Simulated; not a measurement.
**SbPb: a line through a two-coordinate scan**

How does the energy of SbPb (Fm-3m, No. 225; 2 atoms in the cell) vary with normal strain along z, at engineering shear strain xy = 0 %?

Program: an electronic-structure code. Level of theory: DFT LDA, scalar-relativistic, plane waves, PAW. These are calculated values, not measurements.

**1. The starting structure**

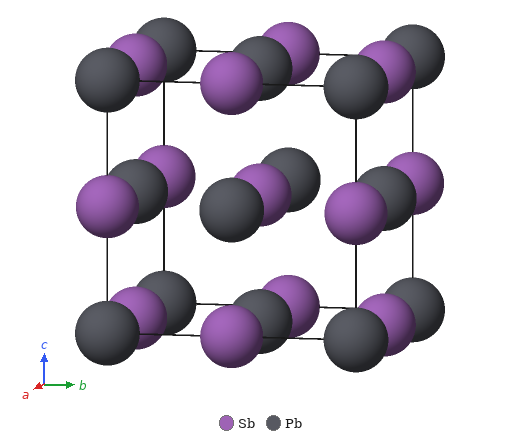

The starting structure, seen slightly off an axis (antimony purple, lead dark grey). Atoms on the faces are drawn again on the opposite ones. The cell drawn here is the conventional one, which holds 4 of the cells typed in the input.

Coordinates:

```cif
data_structure
_symmetry_space_group_name_H-M 'Fm-3m'
_symmetry_Int_Tables_number 225
_cell_length_a 6.2029
_cell_length_b 6.2029
_cell_length_c 6.2029
_cell_angle_alpha 90.000
_cell_angle_beta 90.000
_cell_angle_gamma 90.000
_cell_volume 238.66
loop_
_atom_site_label
_atom_site_type_symbol
_atom_site_symmetry_multiplicity
_atom_site_Wyckoff_symbol
_atom_site_fract_x
_atom_site_fract_y
_atom_site_fract_z
_atom_site_occupancy
Sb1 Sb 4 b 0.50000 0.00000 0.00000 1
Pb1 Pb 4 a 0.00000 0.00000 0.00000 1
```

It goes back to a database entry, which need not be the stable form.

This cell was relaxed beforehand with the same method: volume 29.83 Å³/atom, gap on the mesh none (metal).

**2. Plan of the line**

The energy is mapped over two homogeneous strains (x along [1 0 0], y along [0 1 0], z along [0 0 1] of the conventional cell).

- engineering shear strain xy: 9 values from −8 to 8 %
- normal strain along z: 9 values from −7.00 to 7.00 %

Nothing else is relaxed (symmetry fixes all fractional coordinates). Energies count from the relaxed crystal. Points are written as (first, second).

**3. The run at (0 %, −7.00 %)**

input.yaml reads:

```yaml
crystal:
  lattice:
    - [0.0, 3.1014417525, 2.8843408298]
    - [3.1014417525, 0.0, 2.8843408298]
    - [3.1014417525, 3.1014417525, 0.0]
  atoms:
    - { symbol: Sb, position: [0.5, 0.5, 0.5] }
    - { symbol: Pb, position: [0.0, 0.0, 0.0] }
basis:
  ecutwfc: 420
kpoints:
  mp_grid: { grid: [12, 12, 12] }
hamiltonian:
  xc: lda
scf:
  occupations: { method: gaussian, width: 0.15 }
output:
  forces: true
  stress: true
  eigenvalues: true
```

Command:

```
dft run input.yaml --threads 1 --pin off --max-ram 2048MiB --backend cpu --events-out ev --progress --plain --runs-dir out
```

What it wrote (excerpt; [...] marks lines left out):

```text
Warning: RAYON_NUM_THREADS=1 ignored (pool sized by the plan → 1); use --threads N
[...]
Pseudopotentials: kind: paw
Pseudopotential: Sb, paw, valence charge 15, recommended cutoff 420 eV (normal), Sb.paw
Pseudopotential: Pb, paw, valence charge 14, recommended cutoff 420 eV (normal), Pb.paw
Functional definition: SPW92
[...]
Crystal: 2 atoms, lattice volume = 55.489 Å³
Basis set: ecut = 420 eV, 1097 PW (Γ)
Bands: 19, of which v1, the nominal top of the filled ones, is band 15 counted from 1 (14 counted from 0)
Symmetry: 16 space group operations
Space group: I4/mmm (ITA 139), of the structure as read, at distance tolerance 3.8e-5 Å
k-points: 163 of 1728
[...]
SCF iter   1: F=—  HF=-17937.893486 eV  |F-HF|=—  |Δ(HF+E_count)|=         —  Δρ=5.97e-3  dr2=8.79e-3  ethr=1.77e-3  ⟨swp⟩=5.9  Hψ=15656  notcnv=0
[...]
SCF iter   6: F=-17937.888637 eV  HF=-17937.888637 eV  |F-HF|=2.27e-8  |Δ(HF+E_count)|=   8.92e-7  Δρ=1.09e-5  dr2=6.11e-8  ethr=3.45e-10  ⟨swp⟩=5.2  Hψ=16907  notcnv=0
[...]
SCF converged after 6 iterations
Free energy (F): -17937.888637 eV
[...]
E sigma→0 (E₀):  -17937.881652 eV
Entropy (-TS):   -0.013971 eV (-6.985 meV/atom)
Fermi energy:    11.110552 eV
[...]
--- Forces (eV/Å), atoms counted from 1 ---
  atom   1  Sb     0.00000000    -0.00000000    -0.00000000
  atom   2  Pb     0.00000000     0.00000000     0.00000000
[...]
--- Stress (GPa, compression-positive) ---
        1.607810       0.000000      -0.000000
        0.000000       1.607810      -0.000000
       -0.000000      -0.000000      13.286059
  P = ⅓ Tr σ = 5.5006 GPa (55.006 kbar)
--- Band table (eV; the first three rows and the last of 163) ---
  k-point 0: bands = ["-17.6428", "-17.5997", "-17.5997", "-17.5722", "-17.5549", "-5.7700", "-5.7172", "-5.7172", "-5.7034", "-5.6670", "-1.5508", "7.7655", "9.6418", "10.6504", "10.6504", "15.2843", "15.2843", "17.0103", "17.0103"]
[...]
```

Wall time 4 s (1 thread of Intel Xeon 6975P-C (Granite Rapids), shared host); peak memory 0.48 GiB.

That is 75 meV/atom from the zero.

**4. The run at (0 %, −5.25 %)**

input.yaml, as its differences from that of step 3:

```diff
@@ -2,4 +2,4 @@
   lattice:
-    - [0.0, 3.1014417525, 2.8843408298]
-    - [3.1014417525, 0.0, 2.8843408298]
+    - [0.0, 3.1014417525, 2.9386160605]
+    - [3.1014417525, 0.0, 2.9386160605]
     - [3.1014417525, 3.1014417525, 0.0]
```

Command:

```
dft run input.yaml --threads 1 --pin off --max-ram 2048MiB --backend cpu --events-out ev --progress --plain --runs-dir out
```

What it wrote (excerpt; [...] marks lines left out):

```text
[...]
SCF converged after 6 iterations
Free energy (F): -17937.960501 eV
[...]
E sigma→0 (E₀):  -17937.953508 eV
Entropy (-TS):   -0.013986 eV (-6.993 meV/atom)
Fermi energy:    10.819042 eV
[...]
--- Forces (eV/Å), atoms counted from 1 ---
  atom   1  Sb     0.00000000    -0.00000000    -0.00000000
  atom   2  Pb    -0.00000000     0.00000000     0.00000000
[...]
--- Stress (GPa, compression-positive) ---
        1.159312       0.000000      -0.000000
        0.000000       1.159312      -0.000000
       -0.000000      -0.000000       8.896582
  P = ⅓ Tr σ = 3.7384 GPa (37.384 kbar)
--- Band table (eV; the first three rows and the last of 163) ---
  k-point 0: bands = ["-17.9094", "-17.8749", "-17.8749", "-17.8586", "-17.8420", "-6.0143", "-5.9726", "-5.9726", "-5.9712", "-5.9383", "-1.6924", "7.3103", "9.5363", "10.2785", "10.2785", "15.1215", "15.1215", "16.7171", "16.7171"]
[...]
```

It took 3.9 s on 1 thread of Intel Xeon 6975P-C (Granite Rapids), shared host; peak memory 0.48 GiB.

That is 39 meV/atom from the zero.

**5. Point (0 %, −3.50 %)**

input.yaml, as its differences from that of step 4:

```diff
@@ -2,4 +2,4 @@
   lattice:
-    - [0.0, 3.1014417525, 2.9386160605]
-    - [3.1014417525, 0.0, 2.9386160605]
+    - [0.0, 3.1014417525, 2.9928912912]
+    - [3.1014417525, 0.0, 2.9928912912]
     - [3.1014417525, 3.1014417525, 0.0]
```

Command:

```
dft run input.yaml --threads 1 --pin off --max-ram 2048MiB --backend cpu --events-out ev --progress --plain --runs-dir out
```

What it wrote (excerpt; [...] marks lines left out):

```text
[...]
SCF converged after 7 iterations
Free energy (F): -17938.006217 eV
[...]
E sigma→0 (E₀):  -17937.999070 eV
Entropy (-TS):   -0.014293 eV (-7.147 meV/atom)
Fermi energy:    10.533744 eV
[...]
--- Forces (eV/Å), atoms counted from 1 ---
  atom   1  Sb     0.00000000    -0.00000000    -0.00000000
  atom   2  Pb    -0.00000000     0.00000000     0.00000000
[...]
--- Stress (GPa, compression-positive) ---
        0.778560       0.000000       0.000000
        0.000000       0.778560      -0.000000
        0.000000      -0.000000       5.248163
  P = ⅓ Tr σ = 2.2684 GPa (22.684 kbar)
--- Band table (eV; the first three rows and the last of 163) ---
  k-point 0: bands = ["-18.1690", "-18.1419", "-18.1419", "-18.1362", "-18.1201", "-6.2578", "-6.2332", "-6.2241", "-6.2241", "-6.2032", "-1.8318", "6.8799", "9.4364", "9.9213", "9.9213", "14.9612", "14.9612", "16.0276", "16.4410"]
[...]
```

Run time: 4.2 s. Hardware: 1 thread of Intel Xeon 6975P-C (Granite Rapids), shared host; peak memory 0.48 GiB.

That is 16 meV/atom from the zero.

**6. The run at (0 %, −1.75 %)**

input.yaml, as its differences from that of step 5:

```diff
@@ -2,4 +2,4 @@
   lattice:
-    - [0.0, 3.1014417525, 2.9928912912]
-    - [3.1014417525, 0.0, 2.9928912912]
+    - [0.0, 3.1014417525, 3.0471665218]
+    - [3.1014417525, 0.0, 3.0471665218]
     - [3.1014417525, 3.1014417525, 0.0]
```

Command:

```
dft run input.yaml --threads 1 --pin off --max-ram 2048MiB --backend cpu --events-out ev --progress --plain --runs-dir out
```

What it wrote (excerpt; [...] marks lines left out):

```text
[...]
SCF converged after 7 iterations
Free energy (F): -17938.030444 eV
[...]
E sigma→0 (E₀):  -17938.022989 eV
Entropy (-TS):   -0.014910 eV (-7.455 meV/atom)
Fermi energy:    10.252000 eV
[...]
--- Forces (eV/Å), atoms counted from 1 ---
  atom   1  Sb     0.00000000     0.00000000     0.00000000
  atom   2  Pb     0.00000000    -0.00000000     0.00000000
[...]
--- Stress (GPa, compression-positive) ---
        0.406975       0.000000       0.000000
        0.000000       0.406975       0.000000
        0.000000       0.000000       2.304018
  P = ⅓ Tr σ = 1.0393 GPa (10.393 kbar)
--- Band table (eV; the first three rows and the last of 163) ---
  k-point 0: bands = ["-18.4200", "-18.4042", "-18.3993", "-18.3993", "-18.3886", "-6.5011", "-6.4907", "-6.4728", "-6.4728", "-6.4634", "-1.9697", "6.4721", "9.3409", "9.5779", "9.5779", "14.8026", "14.8026", "15.3168", "16.1808"]
[...]
```

Wall time 4.2 s (1 thread of Intel Xeon 6975P-C (Granite Rapids), shared host); peak memory 0.48 GiB.

That is 3.6 meV/atom from the zero.

**7. Grid point (0 %, 1.75 %)**

input.yaml, as its differences from that of step 6:

```diff
@@ -2,4 +2,4 @@
   lattice:
-    - [0.0, 3.1014417525, 3.0471665218]
-    - [3.1014417525, 0.0, 3.0471665218]
+    - [0.0, 3.1014417525, 3.1557169832]
+    - [3.1014417525, 0.0, 3.1557169832]
     - [3.1014417525, 3.1014417525, 0.0]
```

Command:

```
dft run input.yaml --threads 1 --pin off --max-ram 2048MiB --backend cpu --events-out ev --progress --plain --runs-dir out
```

What it wrote (excerpt; [...] marks lines left out):

```text
Warning: RAYON_NUM_THREADS=1 ignored (pool sized by the plan → 1); use --threads N
[...]
Pseudopotentials: kind: paw
Pseudopotential: Sb, paw, valence charge 15, recommended cutoff 420 eV (normal), Sb.paw
Pseudopotential: Pb, paw, valence charge 14, recommended cutoff 420 eV (normal), Pb.paw
Functional definition: SPW92
[...]
Crystal: 2 atoms, lattice volume = 60.709 Å³
Basis set: ecut = 420 eV, 1227 PW (Γ)
Bands: 19, of which v1, the nominal top of the filled ones, is band 15 counted from 1 (14 counted from 0)
Symmetry: 16 space group operations
Space group: I4/mmm (ITA 139), of the structure as read, at distance tolerance 3.9e-5 Å
k-points: 163 of 1728
[...]
SCF iter   1: F=—  HF=-17938.036723 eV  |F-HF|=—  |Δ(HF+E_count)|=         —  Δρ=5.53e-3  dr2=8.18e-3  ethr=1.77e-3  ⟨swp⟩=5.9  Hψ=15493  notcnv=0
[...]
SCF iter   7: F=-17938.031333 eV  HF=-17938.031333 eV  |F-HF|=2.67e-9  |Δ(HF+E_count)|=   4.07e-8  Δρ=3.36e-6  dr2=5.97e-9  ethr=3.45e-10  ⟨swp⟩=5.3  Hψ=12644  notcnv=0
[...]
SCF converged after 7 iterations
Free energy (F): -17938.031333 eV
[...]
E sigma→0 (E₀):  -17938.023377 eV
Entropy (-TS):   -0.015912 eV (-7.956 meV/atom)
Fermi energy:    9.707621 eV
[...]
--- Forces (eV/Å), atoms counted from 1 ---
  atom   1  Sb     0.00000000    -0.00000000     0.00000000
  atom   2  Pb    -0.00000000    -0.00000000     0.00000000
[...]
--- Stress (GPa, compression-positive) ---
       -0.350719       0.000000       0.000000
        0.000000      -0.350719       0.000000
        0.000000       0.000000      -1.892798
  P = ⅓ Tr σ = -0.8647 GPa (-8.647 kbar)
--- Band table (eV; the first three rows and the last of 163) ---
  k-point 0: bands = ["-18.9135", "-18.8996", "-18.8987", "-18.8891", "-18.8891", "-6.9926", "-6.9860", "-6.9697", "-6.9626", "-6.9626", "-2.2436", "5.7167", "8.9313", "8.9313", "9.1555", "14.0110", "14.4892", "14.4892", "15.5932"]
[...]
```

Run time: 4.6 s. Hardware: 1 thread of Intel Xeon 6975P-C (Granite Rapids), shared host; peak memory 0.48 GiB.

That is 3.2 meV/atom from the zero.

**8. Point (0 %, 3.50 %)**

input.yaml, as its differences from that of step 7:

```diff
@@ -2,4 +2,4 @@
   lattice:
-    - [0.0, 3.1014417525, 3.1557169832]
-    - [3.1014417525, 0.0, 3.1557169832]
+    - [0.0, 3.1014417525, 3.2099922138]
+    - [3.1014417525, 0.0, 3.2099922138]
     - [3.1014417525, 3.1014417525, 0.0]
```

Command:

```
dft run input.yaml --threads 1 --pin off --max-ram 2048MiB --backend cpu --events-out ev --progress --plain --runs-dir out
```

What it wrote (excerpt; [...] marks lines left out):

```text
Warning: RAYON_NUM_THREADS=1 ignored (pool sized by the plan → 1); use --threads N
[...]
Pseudopotentials: kind: paw
Pseudopotential: Sb, paw, valence charge 15, recommended cutoff 420 eV (normal), Sb.paw
Pseudopotential: Pb, paw, valence charge 14, recommended cutoff 420 eV (normal), Pb.paw
Functional definition: SPW92
[...]
Crystal: 2 atoms, lattice volume = 61.753 Å³
Basis set: ecut = 420 eV, 1227 PW (Γ)
Bands: 19, of which v1, the nominal top of the filled ones, is band 15 counted from 1 (14 counted from 0)
Symmetry: 16 space group operations
Space group: I4/mmm (ITA 139), of the structure as read, at distance tolerance 4.0e-5 Å
k-points: 163 of 1728
[...]
SCF iter   1: F=—  HF=-17938.019123 eV  |F-HF|=—  |Δ(HF+E_count)|=         —  Δρ=5.47e-3  dr2=8.24e-3  ethr=1.77e-3  ⟨swp⟩=5.9  Hψ=15494  notcnv=0
[...]
SCF iter   7: F=-17938.013816 eV  HF=-17938.013816 eV  |F-HF|=1.16e-8  |Δ(HF+E_count)|=   3.96e-8  Δρ=5.46e-6  dr2=1.49e-8  ethr=3.45e-10  ⟨swp⟩=6.1  Hψ=14704  notcnv=0
[...]
SCF converged after 7 iterations
Free energy (F): -17938.013816 eV
[...]
E sigma→0 (E₀):  -17938.005521 eV
Entropy (-TS):   -0.016591 eV (-8.295 meV/atom)
Fermi energy:    9.446149 eV
[...]
--- Forces (eV/Å), atoms counted from 1 ---
  atom   1  Sb     0.00000000     0.00000000    -0.00000000
  atom   2  Pb    -0.00000000    -0.00000000     0.00000000
[...]
--- Stress (GPa, compression-positive) ---
       -0.674107       0.000000       0.000000
        0.000000      -0.674107       0.000000
        0.000000       0.000000      -3.426581
  P = ⅓ Tr σ = -1.5916 GPa (-15.916 kbar)
--- Band table (eV; the first three rows and the last of 163) ---
  k-point 0: bands = ["-19.1550", "-19.1405", "-19.1281", "-19.1218", "-19.1218", "-7.2366", "-7.2263", "-7.2155", "-7.2033", "-7.2033", "-2.3801", "5.3663", "8.6270", "8.6270", "9.0633", "13.4125", "14.3343", "14.3343", "15.2644"]
[...]
```

Run time: 4.9 s. Hardware: 1 thread of Intel Xeon 6975P-C (Granite Rapids), shared host; peak memory 0.49 GiB.

That is 12 meV/atom from the zero.

**9. The run at (0 %, 5.25 %)**

input.yaml, as its differences from that of step 8:

```diff
@@ -2,4 +2,4 @@
   lattice:
-    - [0.0, 3.1014417525, 3.2099922138]
-    - [3.1014417525, 0.0, 3.2099922138]
+    - [0.0, 3.1014417525, 3.2642674445]
+    - [3.1014417525, 0.0, 3.2642674445]
     - [3.1014417525, 3.1014417525, 0.0]
```

Command:

```
dft run input.yaml --threads 1 --pin off --max-ram 2048MiB --backend cpu --events-out ev --progress --plain --runs-dir out
```

What it wrote (excerpt; [...] marks lines left out):

```text
Warning: RAYON_NUM_THREADS=1 ignored (pool sized by the plan → 1); use --threads N
[...]
Pseudopotentials: kind: paw
Pseudopotential: Sb, paw, valence charge 15, recommended cutoff 420 eV (normal), Sb.paw
Pseudopotential: Pb, paw, valence charge 14, recommended cutoff 420 eV (normal), Pb.paw
Functional definition: SPW92
[...]
Crystal: 2 atoms, lattice volume = 62.798 Å³
Basis set: ecut = 420 eV, 1251 PW (Γ)
Bands: 19, of which v1, the nominal top of the filled ones, is band 15 counted from 1 (14 counted from 0)
Symmetry: 16 space group operations
Space group: I4/mmm (ITA 139), of the structure as read, at distance tolerance 4.0e-5 Å
k-points: 163 of 1728
[...]
SCF iter   1: F=—  HF=-17937.992694 eV  |F-HF|=—  |Δ(HF+E_count)|=         —  Δρ=5.61e-3  dr2=8.82e-3  ethr=1.77e-3  ⟨swp⟩=5.9  Hψ=15432  notcnv=0
[...]
SCF iter   7: F=-17937.987349 eV  HF=-17937.987349 eV  |F-HF|=1.51e-9  |Δ(HF+E_count)|=   2.34e-8  Δρ=2.39e-6  dr2=5.78e-9  ethr=3.45e-10  ⟨swp⟩=4.2  Hψ=10022  notcnv=0
[...]
SCF converged after 7 iterations
Free energy (F): -17937.987349 eV
[...]
E sigma→0 (E₀):  -17937.978801 eV
Entropy (-TS):   -0.017096 eV (-8.548 meV/atom)
Fermi energy:    9.190520 eV
[...]
--- Forces (eV/Å), atoms counted from 1 ---
  atom   1  Sb     0.00000000    -0.00000000     0.00000000
  atom   2  Pb     0.00000000     0.00000000     0.00000000
[...]
--- Stress (GPa, compression-positive) ---
       -0.970564       0.000000      -0.000000
        0.000000      -0.970564      -0.000000
       -0.000000      -0.000000      -4.650213
  P = ⅓ Tr σ = -2.1971 GPa (-21.971 kbar)
--- Band table (eV; the first three rows and the last of 163) ---
  k-point 0: bands = ["-19.3881", "-19.3737", "-19.3487", "-19.3461", "-19.3461", "-7.4768", "-7.4650", "-7.4572", "-7.4413", "-7.4413", "-2.5165", "5.0324", "8.3345", "8.3345", "8.9708", "12.8480", "14.1802", "14.1802", "14.9480"]
[...]
```

Wall time 5.2 s (1 thread of Intel Xeon 6975P-C (Granite Rapids), shared host); peak memory 0.49 GiB.

On the map this point reads 25 meV/atom.

**10. Grid point (0 %, 7.00 %)**

input.yaml, as its differences from that of step 9:

```diff
@@ -2,4 +2,4 @@
   lattice:
-    - [0.0, 3.1014417525, 3.2642674445]
-    - [3.1014417525, 0.0, 3.2642674445]
+    - [0.0, 3.1014417525, 3.3185426752]
+    - [3.1014417525, 0.0, 3.3185426752]
     - [3.1014417525, 3.1014417525, 0.0]
```

Command:

```
dft run input.yaml --threads 1 --pin off --max-ram 2048MiB --backend cpu --events-out ev --progress --plain --runs-dir out
```

What it wrote (excerpt; [...] marks lines left out):

```text
[...]
SCF converged after 7 iterations
Free energy (F): -17937.953780 eV
[...]
E sigma→0 (E₀):  -17937.945136 eV
Entropy (-TS):   -0.017287 eV (-8.643 meV/atom)
Fermi energy:    8.944686 eV
[...]
--- Forces (eV/Å), atoms counted from 1 ---
  atom   1  Sb     0.00000000    -0.00000000    -0.00000000
  atom   2  Pb    -0.00000000     0.00000000    -0.00000000
[...]
--- Stress (GPa, compression-positive) ---
       -1.238875       0.000000       0.000000
        0.000000      -1.238875       0.000000
        0.000000       0.000000      -5.607411
  P = ⅓ Tr σ = -2.6951 GPa (-26.951 kbar)
--- Band table (eV; the first three rows and the last of 163) ---
  k-point 0: bands = ["-19.6122", "-19.5980", "-19.5626", "-19.5626", "-19.5620", "-7.7118", "-7.7011", "-7.6936", "-7.6758", "-7.6758", "-2.6527", "4.7140", "8.0537", "8.0537", "8.8756", "12.3164", "14.0274", "14.0274", "14.6441"]
[...]
```

Wall time 5.4 s (1 thread of Intel Xeon 6975P-C (Granite Rapids), shared host); peak memory 0.5 GiB.

On the map this point reads 42 meV/atom.

**11. Results**

| normal strain along z (%) | step | energy (meV/atom) | slope (meV/atom per %) | pressure (GPa) |
| --- | --- | --- | --- | --- |
| −7.00 | 3 | 75 | −24.7 | 5.5 |
| −5.25 | 4 | 39 | −16.6 | 3.7 |
| −3.50 | 5 | 16 | −9.8 | 2.3 |
| −1.75 | 6 | 3.6 | −4.3 | 1.0 |
| 0.00 | – | 0 | 0.0 | 0.0 |
| 1.75 | 7 | 3.2 | 3.5 | −0.9 |
| 3.50 | 8 | 12 | 6.4 | −1.6 |
| 5.25 | 9 | 25 | 8.7 | −2.2 |
| 7.00 | 10 | 42 | 10.4 | −2.7 |

Energies count from the relaxed crystal. Rows without a step come from runs not printed here or follow by symmetry. Slopes come from the forces and the stress, not from differences of energies.

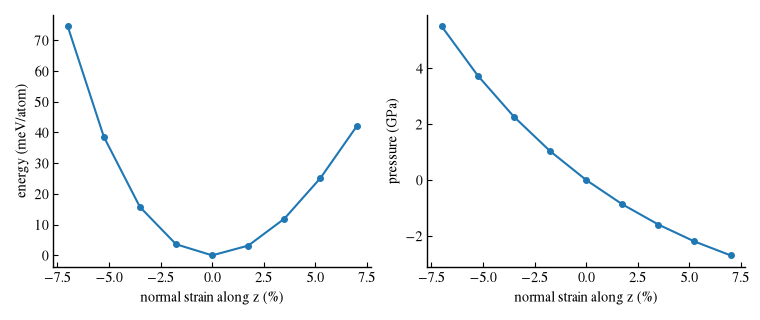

Energy and pressure along the line.

The lowest point of the line is at 0.00 %, 0 meV/atom from the zero. Energies and slopes round the minimum, fitted together, put the minimum at 0.000 %, with a curvature of about 2.2 meV/atom per %². Divided by the reference volume, that is a stiffness of about 120 GPa for this pattern of strain. The well is lopsided: two grid steps out, the energy rises by 16 meV/atom towards smaller values and 12 meV/atom towards larger ones. The highest point, at −7.00 %, lies 75 meV/atom above the lowest. This is one cut through a surface in two coordinates; it holds the map's lowest point. Spin-orbit coupling is left out, which matters for the bands of Pb, Sb.
